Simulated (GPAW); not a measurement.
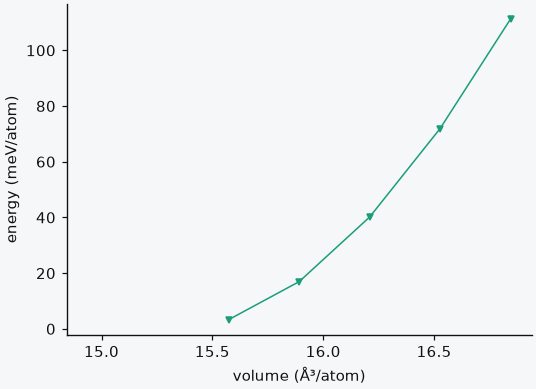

The picture above shows the energy against volume for Mo, space group Im-3m (No. 229).

Structure:
```cif
data_structure
_symmetry_space_group_name_H-M 'P 1'
_symmetry_Int_Tables_number 1
_cell_length_a 2.7432
_cell_length_b 2.7432
_cell_length_c 2.7432
_cell_angle_alpha 109.471
_cell_angle_beta 109.471
_cell_angle_gamma 109.471
_cell_volume 15.89
loop_
_atom_site_label
_atom_site_type_symbol
_atom_site_fract_x
_atom_site_fract_y
_atom_site_fract_z
_atom_site_occupancy
Mo1 Mo 0.00000 0.00000 0.00000 1
```

Method: PAW DFT in plane waves, on a grid or in atomic orbitals, no spin polarisation; energies at scaled volumes of the given cell, shape and fractions fixed, counted from the fit's minimum, third-order Birch-Murnaghan fit (GPAW 26.7.0). Level: rSCAN with D3(BJ).

| setting | value |
| --- | --- |
| k mesh | 9×9×9 |
| occupations | Fermi–Dirac |
| smearing width | 0.05 eV |
| potentials | GPAW PAW data sets (gpaw data 1.2.1) |
| wave cutoff | 600 eV |
| program settings | basis pw |

The points at volume 14.94 Å³/atom and 15.26 Å³/atom are left out of the plot. What values does the calculation give there?

```json
{"volume (Å³/atom)": "14.94", "energy (meV/atom)": "9"}
{"volume (Å³/atom)": "15.26", "energy (meV/atom)": "0"}
```

Caveats: the fit and the printed pressures don't fully agree, or the minimum lies near the end of the range.

The rSCAN+D3(BJ) equation of state behind this took 74 s on one thread of Arm Neoverse V2. The host was shared, so the time is rough.
